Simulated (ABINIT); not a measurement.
## A GW chain in ABINIT: TiO2 (Anatase)

Aim: the G0W0 gap of TiO2 (Anatase) on PBE, step by step.

Main program and level: ABINIT 10.8.3; PBE and many-body steps on it, plane waves.

**Experimental background.**

- Gap 3.22 eV: optical gap from modified Kubelka-Munk plot, exponent 1/2 (indirect); diffuse reflectance UV-Vis; powder (commercial anatase powder, 20 nm crystallites) (“Olive Leaves as Biotemplates for Enhanced Solar-Light Harvesting by a Titania-Based Solid”, 2020, pmc:7353264).

- Gap 3.2 eV: indirect optical gap from Tauc plot; UV-vis diffuse reflectance; powder (commercial anatase powder, 99.8%) (“Bi2O3 and g-C3N4 quantum dot modified anatase TiO2 heterojunction system for degradation of dyes under sunlight irradiation”, 2020, pmc:9047060).

- Gap 3.18 ± 0.03 eV: direct optical gap from Kubelka-Munk plot; UV-Vis diffuse reflectance; 300 K; powder (“Effect of Ethylene Glycol: Citric Acid Molar Ratio and pH on the Morphology, Vibrational, Optical and Electronic Properties of TiO2 and CuO Powders Synthesized by Pechini Method”, 2022, pmc:9369947).

- Gap 3.17 eV: gap from valence band edge and flat band potential; valence-band XPS and Mott-Schottky plots; film (“Enhancement of Titania Photoanode Performance by Sandwiching Copper between Two Titania Layers”, 2020, pmc:7579609).

- Gap 3.98 eV: direct quasiparticle gap around Gamma; experiment quoted from earlier work; bulk crystal (anatase, value from earlier experiment) (quoted in “Giant exciton Mott density in anatase TiO2”, 2020, arxiv:2007.10051).

This is a selection; 13 further reports are not listed.

This is a report of a sequence of runs, with most program output left out.

### Step 1. The starting structure

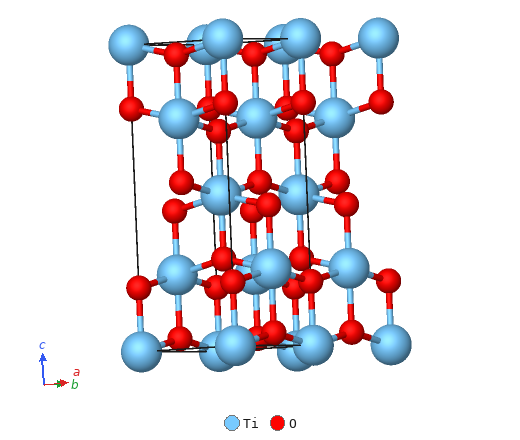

Start, viewed slightly off an axis; titanium blue, oxygen red. 1×2×1 cells are drawn. This picture shows the conventional cell, with its axes. Some periodic images of atoms are drawn too.

The cell and positions come from the Crystallography Open Database and are kept as given unless a step says otherwise.

### Step 2. Ground state

This step: ABINIT 10.8.3; DFT, PBE, plane waves, norm-conserving pseudopotentials.

The ground-state density comes first.

The input, run.abi:

```
acell 3*1.0 Angstrom
rprim 
  -1.892100000000 1.892100000000 4.757300000000
  1.892100000000 -1.892100000000 4.757300000000
  1.892100000000 1.892100000000 -4.757300000000
ntypat 2
znucl 22 8
natom 6
typat 1 1 2 2 2 2
xred 
  0.000000000000 0.000000000000 0.000000000000
  0.750000000000 0.250000000000 0.500000000000
  0.208100000000 0.208100000000 0.000000000000
  0.958100000000 0.458100000000 0.500000000000
  0.541900000000 0.041900000000 0.500000000000
  0.791900000000 0.791900000000 0.000000000000
pp_dirpath "pseudos"
pseudos "Ti.upf, O.upf"
ecut 38
ngkpt 8 8 8
nshiftk 1
shiftk 0 0 0
kptopt 1
chksymbreak 0
nband 31
occopt 1
tolvrs 1e-10
nstep 60
prtwf 0
optforces 0
optstress 0
indata_prefix "in"
outdata_prefix "out"
tmpdata_prefix "tmp"
```

On the command line:

```sh
$ OMP_NUM_THREADS=1 mpirun -n 8 abinit run.abi > log
```

Run time: 3.4 min. Hardware: 8 MPI ranks of Arm Neoverse N1, shared host; peak memory 1.1 GiB; 28 min of CPU time.

This step gave:

```
total energy               : -5040.0099 eV
gap                        : 2.186 eV
k of the valence top       : -0.375, 0.375, 0
k of the conduction bottom : 0, 0, 0
least direct gap           : 2.492 eV
```

The gap is indirect, with the least direct gap 0.31 eV higher.

### Step 3. Bands along the symmetry lines

Levels along a band path, at the cheap level, show where the edges lie and whether the meshes to come will hold them.

The input, run.abi:

```
acell 3*1.0 Angstrom
rprim 
  -1.892100000000 1.892100000000 4.757300000000
  1.892100000000 -1.892100000000 4.757300000000
  1.892100000000 1.892100000000 -4.757300000000
ntypat 2
znucl 22 8
natom 6
typat 1 1 2 2 2 2
xred 
  0.000000000000 0.000000000000 0.000000000000
  0.750000000000 0.250000000000 0.500000000000
  0.208100000000 0.208100000000 0.000000000000
  0.958100000000 0.458100000000 0.500000000000
  0.541900000000 0.041900000000 0.500000000000
  0.791900000000 0.791900000000 0.000000000000
pp_dirpath "pseudos"
pseudos "Ti.upf, O.upf"
ecut 38
iscf -2
irdden 1
kptopt 0
nkpt 76
kpt 
  0.00000000 0.00000000 0.00000000
  0.00000000 0.00000000 0.06250000
  0.00000000 0.00000000 0.12500000
  0.00000000 0.00000000 0.18750000
  0.00000000 0.00000000 0.25000000
  0.00000000 0.00000000 0.31250000
  0.00000000 0.00000000 0.37500000
  0.00000000 0.00000000 0.43750000
  0.00000000 0.00000000 0.50000000
  0.03125000 0.03125000 0.46875000
  0.06250000 0.06250000 0.43750000
  0.09375000 0.09375000 0.40625000
  0.12500000 0.12500000 0.37500000
  0.15625000 0.15625000 0.34375000
  0.18750000 0.18750000 0.31250000
  0.21875000 0.21875000 0.28125000
  0.25000000 0.25000000 0.25000000
  0.21875000 0.28125000 0.21875000
  0.18750000 0.31250000 0.18750000
  0.15625000 0.34375000 0.15625000
  0.12500000 0.37500000 0.12500000
  0.09375000 0.40625000 0.09375000
  0.06250000 0.43750000 0.06250000
  0.03125000 0.46875000 0.03125000
  0.00000000 0.50000000 0.00000000
  0.00000000 0.43750000 0.00000000
  0.00000000 0.37500000 0.00000000
  0.00000000 0.31250000 0.00000000
  0.00000000 0.25000000 0.00000000
  0.00000000 0.18750000 0.00000000
  0.00000000 0.12500000 0.00000000
  0.00000000 0.06250000 0.00000000
  0.00000000 0.00000000 0.00000000
  0.06250000 0.06250000 -0.06250000
  0.12500000 0.12500000 -0.12500000
  0.18750000 0.18750000 -0.18750000
  0.25000000 0.25000000 -0.25000000
  0.31250000 0.31250000 -0.31250000
  0.37500000 0.37500000 -0.37500000
  0.43750000 0.43750000 -0.43750000
  0.50000000 0.50000000 -0.50000000
  0.47369330 0.52630670 -0.47369330
  0.44738660 0.55261340 -0.44738660
  0.42107990 0.57892010 -0.42107990
  0.39477321 0.60522679 -0.39477321
  0.36846651 0.63153349 -0.36846651
  0.34215981 0.65784019 -0.34215981
  0.31585311 0.68414689 -0.31585311
  0.28954641 0.71045359 -0.28954641
  -0.28954641 0.28954641 0.28954641
  -0.25335311 0.25335311 0.25335311
  -0.21715981 0.21715981 0.21715981
  -0.18096651 0.18096651 0.18096651
  -0.14477320 0.14477320 0.14477320
  -0.10857990 0.10857990 0.10857990
  -0.07238660 0.07238660 0.07238660
  -0.03619330 0.03619330 0.03619330
  0.00000000 0.00000000 0.00000000
  0.00000000 0.00000000 0.50000000
  -0.00988660 0.00988660 0.50000000
  -0.01977321 0.01977321 0.50000000
  -0.02965981 0.02965981 0.50000000
  -0.03954642 0.03954642 0.50000000
  -0.04943302 0.04943302 0.50000000
  -0.05931962 0.05931962 0.50000000
  -0.06920623 0.06920623 0.50000000
  -0.07909283 0.07909283 0.50000000
  0.50000000 0.50000000 -0.07909283
  0.50000000 0.50000000 -0.13170623
  0.50000000 0.50000000 -0.18431962
  0.50000000 0.50000000 -0.23693302
  0.50000000 0.50000000 -0.28954642
  0.50000000 0.50000000 -0.34215981
  0.50000000 0.50000000 -0.39477321
  0.50000000 0.50000000 -0.44738660
  0.50000000 0.50000000 -0.50000000
istwfk *1
nband 31
nbdbuf 2
tolwfr 1e-08
nstep 40
prtwf 0
prtvol 0
indata_prefix "in"
outdata_prefix "out"
tmpdata_prefix "tmp"
```

Wall time 2.8 min (8 MPI ranks); peak memory 0.79 GiB.

Numbers from this step:

```
gap                        : 2.141 eV
k of the valence top       : 0, 0, 0.4375
k of the conduction bottom : 0, 0, 0
least direct gap           : 2.492 eV
```

The gap is 2.141 eV, −0.045 eV from the run before at this level.

Electronic bands along the path, in eV, zero at the top of the highest filled band:

| point | band 21 | band 22 | band 23 | band 24 | band 25 | band 26 | band 27 | band 28 |
| --- | --- | --- | --- | --- | --- | --- | --- | --- |
| Γ | -0.78 | -0.78 | -0.48 | -0.48 | 2.14 | 2.89 | 4.02 | 4.02 |
| X | -2.07 | -2.07 | -0.05 | -0.05 | 3.38 | 3.38 | 3.85 | 3.85 |
| P | -1.60 | -1.60 | -0.24 | -0.24 | 3.61 | 3.61 | 3.64 | 3.64 |
| N | -1.96 | -0.95 | -0.86 | -0.65 | 3.27 | 3.58 | 3.60 | 3.70 |
| Γ | -0.78 | -0.78 | -0.48 | -0.48 | 2.14 | 2.89 | 4.02 | 4.02 |
| M | -1.27 | -1.27 | -0.14 | -0.14 | 2.50 | 2.50 | 3.81 | 3.81 |
| S | -1.20 | -0.94 | -0.91 | -0.84 | 3.24 | 3.52 | 3.60 | 3.66 |
| jump to S0 | -1.20 | -0.94 | -0.91 | -0.84 | 3.24 | 3.52 | 3.60 | 3.66 |
| Γ | -0.78 | -0.78 | -0.48 | -0.48 | 2.14 | 2.89 | 4.02 | 4.02 |
| jump to X | -2.07 | -2.07 | -0.05 | -0.05 | 3.38 | 3.38 | 3.85 | 3.85 |
| R | -1.91 | -1.91 | -0.09 | -0.09 | 3.35 | 3.35 | 3.79 | 3.79 |
| jump to G | -1.91 | -1.91 | -0.09 | -0.09 | 3.35 | 3.35 | 3.79 | 3.79 |
| M | -1.27 | -1.27 | -0.14 | -0.14 | 2.50 | 2.50 | 3.81 | 3.81 |

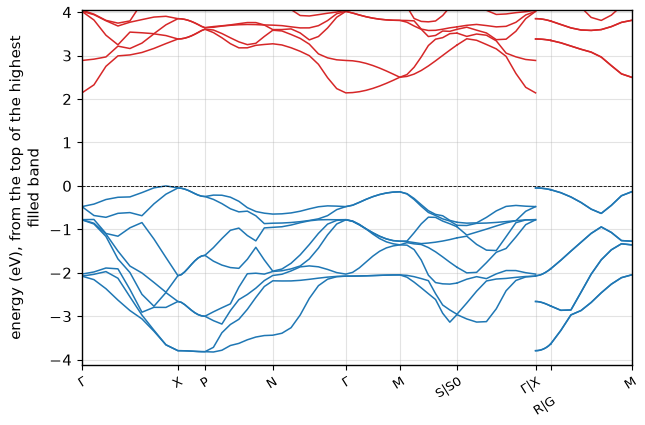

Electronic bands along the path; lines of filled and empty bands in two colours.

### Step 4. Empty states on the mesh, 4×4×4 mesh, 116 bands

The sums over transitions need many empty states on a uniform mesh; this step solves for them.

The input, run.abi:

```
acell 3*1.0 Angstrom
rprim 
  -1.892100000000 1.892100000000 4.757300000000
  1.892100000000 -1.892100000000 4.757300000000
  1.892100000000 1.892100000000 -4.757300000000
ntypat 2
znucl 22 8
natom 6
typat 1 1 2 2 2 2
xred 
  0.000000000000 0.000000000000 0.000000000000
  0.750000000000 0.250000000000 0.500000000000
  0.208100000000 0.208100000000 0.000000000000
  0.958100000000 0.458100000000 0.500000000000
  0.541900000000 0.041900000000 0.500000000000
  0.791900000000 0.791900000000 0.000000000000
pp_dirpath "pseudos"
pseudos "Ti.upf, O.upf"
ecut 38
ngkpt 4 4 4
nshiftk 1
shiftk 0 0 0
kptopt 1
chksymbreak 0
iscf -2
irdden 1
istwfk *1
nband 116
nbdbuf 10
tolwfr 1e-09
nstep 60
prtvol 0
indata_prefix "in"
outdata_prefix "out"
tmpdata_prefix "tmp"
```

It took 78 s on 8 MPI ranks; peak memory 0.76 GiB; 10 min of CPU time.

This step gave:

```
gap                                                           : 2.189 eV
k of the valence top                                          : 0.5, 0.5, 0
k of the conduction bottom                                    : 0, 0, 0
least direct gap                                              : 2.492 eV
k points computed                                             : 13
lowest point of the top converged band, above the valence top : 56.3774 eV
```

On this mesh the gap is 2.189 eV.

### Step 5. Screening, 4×4×4 mesh, 106 bands, screening to 130.6 eV

The RPA dielectric matrix is built and inverted for each q.

This step: RPA screening on PBE, plane waves, norm-conserving pseudopotentials.

run.abi: that of step 4 with these lines changed.

```diff
@@ -24,10 +24,11 @@
 chksymbreak 0
-iscf -2
-irdden 1
 istwfk *1
-nband 116
-nbdbuf 10
-tolwfr 1e-09
-nstep 60
-prtvol 0
+occopt 1
+irdwfk 1
+optdriver 3
+nband 106
+ecuteps 4.8
+inclvkb 2
+awtr 1
+symchi 1
 indata_prefix "in"
```

It took 25 min on 8 MPI ranks; peak memory 22 GiB.

Numbers from this step:

```yaml
eps_infinity_with_local_fields_on_this_mesh_along_the_program_s_q_direction: 6.684
the_same_without_local_fields: 7.037
plasma_frequency: 31.17 eV
plane_waves_in_the_screening_matrix: 213
```

Local fields lower ε∞ by 5 %.

### Step 6. Self-energy, 4×4×4 mesh, 106 bands, screening to 130.6 eV

The self-energy is evaluated for the states that the input lists, and the levels follow from it, in one-shot runs by the linearised quasiparticle equation.

This step: G0W0 on PBE, plane waves, norm-conserving pseudopotentials.

run.abi: that of step 5 with these lines changed.

```diff
@@ -27,8 +27,19 @@
 irdwfk 1
-optdriver 3
+optdriver 4
 nband 106
+gwcalctyp 0
+ecutsigx 38
+symsigma 1
+nkptgw 3
+kptgw 
+  0.5000000000 0.5000000000 0.0000000000
+  0.0000000000 0.0000000000 0.0000000000
+  -0.2500000000 -0.2500000000 0.2500000000
+bdgw 
+  23 26
+  23 26
+  23 26
 ecuteps 4.8
-inclvkb 2
-awtr 1
-symchi 1
+irdscr 1
+ppmodel 1
 indata_prefix "in"
```

It took 47 s on 8 MPI ranks; peak memory 10 GiB; 6.2 min of CPU time.

Numbers from this step:

- G0W0 gap on the points computed: 3.711 eV
- starting gap on the mesh: 2.189 eV
- k of the valence top: 0.5, 0.5, 0
- k of the conduction bottom: 0, 0, 0
- Z at the valence top: 0.764
- Z at the conduction bottom: 0.786
- least direct G0W0 gap on the computed points: 4.05 eV

The gap on the mesh goes from 2.19 eV to 3.71 eV, a correction of +1.52 eV.

Limits: finite bands, cutoff and mesh. v1 is the top filled band, c1 the lowest empty one. The levels before and after the correction (eV, zero at the valence-band top of each column):

```
           conduction bottom  valence top
Kohn-Sham               2.19         0.00
     G0W0               3.71         0.00
```

```csv
,level,energy (eV)
Kohn-Sham,(0.5 0.5 0) v2-v1,0.000
Kohn-Sham,(0.5 0.5 0) c1-c2,3.429
Kohn-Sham,Γ v2-v1,-0.429
Kohn-Sham,Γ c1,2.189
Kohn-Sham,Γ c2,2.935
G0W0,(0.5 0.5 0) v2-v1,0.000
G0W0,(0.5 0.5 0) c1-c2,5.201
G0W0,Γ v2-v1,-0.507
G0W0,Γ c1,3.711
G0W0,Γ c2,4.652
```

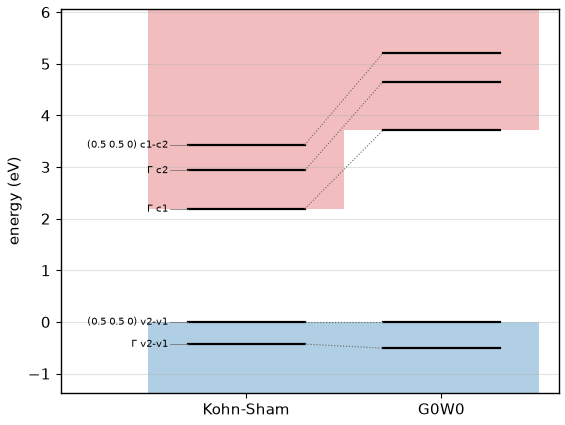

Levels before and after the correction. Shaded: valence and conduction bands.

### Step 7. Where the time went

Times are wall times on 8 MPI ranks of Arm Neoverse N1, shared host, good to a factor of about two.

```csv
step,time,share,memory (GiB)
ground state,3.4 min,10 %,1.1
bands along the symmetry lines,2.8 min,8 %,0.79
empty states on the mesh,78 s,4 %,0.76
screening,25 min,75 %,22
self-energy,47 s,2 %,10
```

### Step 8. Outcome

```
PBE gap                              : 2.14 eV, indirect
G0W0 gap on the mesh                 : 3.71 eV
G0W0 gap over the zone (rigid shift) : 3.66 eV
GW settings                          : 4×4×4 mesh, 106 bands, screening to 130.6 eV, Godby-Needs plasmon pole
known limits                         : not at the basis limit
```

**Reading.** G0W0 moves the gap on the mesh from 2.19 eV to 3.71 eV (+1.52 eV), with Z of 0.76 and 0.79 at the edges. The mesh misses the band edges by 0.05 eV in all; a rigid shift gives 3.66 eV for the zone. Local fields lower the RPA ε∞ on this mesh from 7.04 to 6.68. Only 3 of the mesh's irreducible points were corrected, so a valley elsewhere could overtake. The dearest step here is «screening». Against experiment, by G0W0@PBE: the gap of 3.66 eV lies +0.44 eV from the measured 3.22 eV (indirect, 2020); the gap of 3.66 eV lies +0.46 eV from the measured 3.2 eV (indirect, 2020); the direct gap of 4.05 eV lies +0.87 eV from the measured 3.18 ± 0.03 eV (direct, 300 K, 2022); the gap of 3.66 eV lies +0.49 eV from the measured 3.17 eV (kind not stated, 2020); the direct gap of 4.05 eV lies +0.07 eV from the measured 3.98 eV (electronic, quoted 2020). An exciton line or allowed optical edge lies below the quasiparticle gap by the binding energy; a forbidden edge can push the onset above it. The calculation has static nuclei and no excitons; a measured gap holds zero-point and thermal motion, which mostly lowers it. Bands and cutoff are finite, so the gap is not at the basis limit. The miss can reach some tenths of an eV and take either sign; the mesh is an error of its own. In the G0W0 run levels were corrected at 3 k points alone, so a gap called «on the mesh» is the least over those, and an edge elsewhere would be missed.

[Paths, hosts, dates, memory and timing lines, banners, echoed tables and standing remarks are left out of the program output.]

[Logs are printed without paths, hosts, clocks, repeated set-up lines and the standing remarks that a program may print on its own settings, such as how far it seeks lower states.]

[Runs of the session that timed out or met a known fault of the program may be left out.]

[Hosts, paths, dates, database ids (printed as entryN), source tags and the programs' standing remarks are cut or masked in the printed files.]

[G0W0 gaps are taken among the corrected bands and points alone; a level outside them can change the order at an edge.]

[Where the unnamed code stands beside ABINIT at settings called matched, ABINIT's density can come from a denser mesh and the files from another edition; pairs whose starting gaps differed by over 0.03 eV were left out, so agreement reads better than it is.]
